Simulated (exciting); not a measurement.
# The Ca K edge of Ca₂AsI: the core exciton

Ca₂AsI (space group R3̄m, No. 166); a = 4.397 Å and c = 22.290 Å. The absorbing Ca atom has three As at 2.92 Å as nearest neighbours. The all-electron program exciting solved the Bethe–Salpeter equation for the Ca K edge on LDA bands, with 52 empty bands on 3 × 3 × 3 k-points and a Lorentzian half width of 0.45 eV. The curves differ in how much of the interaction between the excited electron and the core hole they keep.

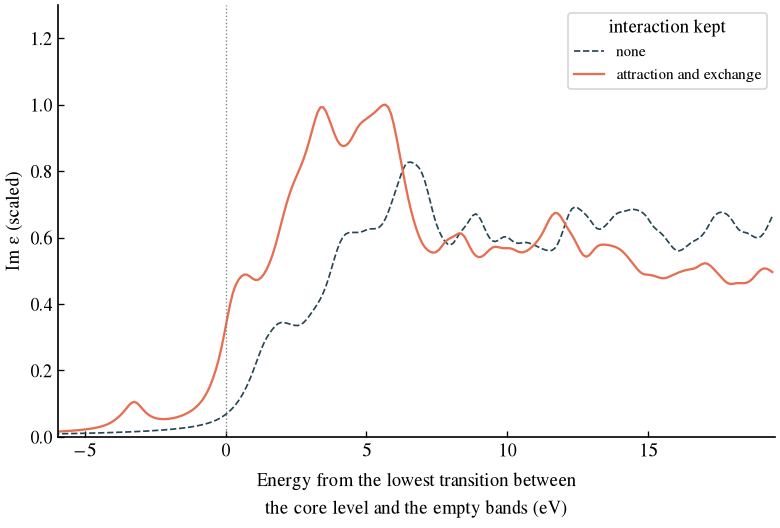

In the range drawn the curve without any interaction is highest at 6.5 eV, the one with the full interaction at 3.4 and 5.6 eV. Of the absorption drawn, the part below 3 eV rises from 8 to 17 %: the attraction between the electron and the hole moves weight down. The small maximum at −3.2 eV lies under the onset: there the electron is bound to the core hole. On 27 k-points such energies aren't converged. With 27 k-points the small features at higher energy aren't all real.

Values given without a source come from calculations.

Measured cost of this study's runs, whether or not they are used above (exciting, LDA, LAPW, Ca2AsI, 4 atoms, k-mesh 3×3×3), on shared hosts:

| run | empty bands | hardware | runs | wall time |
| --- | --- | --- | --- | --- |
| SCF | – | 4 MPI ranks of Intel Xeon at 2.70GHz | 2 | 46 to 51 s each |
| core-level BSE | 52 | 4 MPI ranks of Intel Xeon at 2.70GHz | 1 | 48 min |
| independent-particle core spectrum, from stored matrix elements | 52 | 4 threads of Intel Xeon at 2.70GHz | 1 | 3 s |

Each time is that of one step. Some steps read the files of earlier runs, which need not all be listed here.
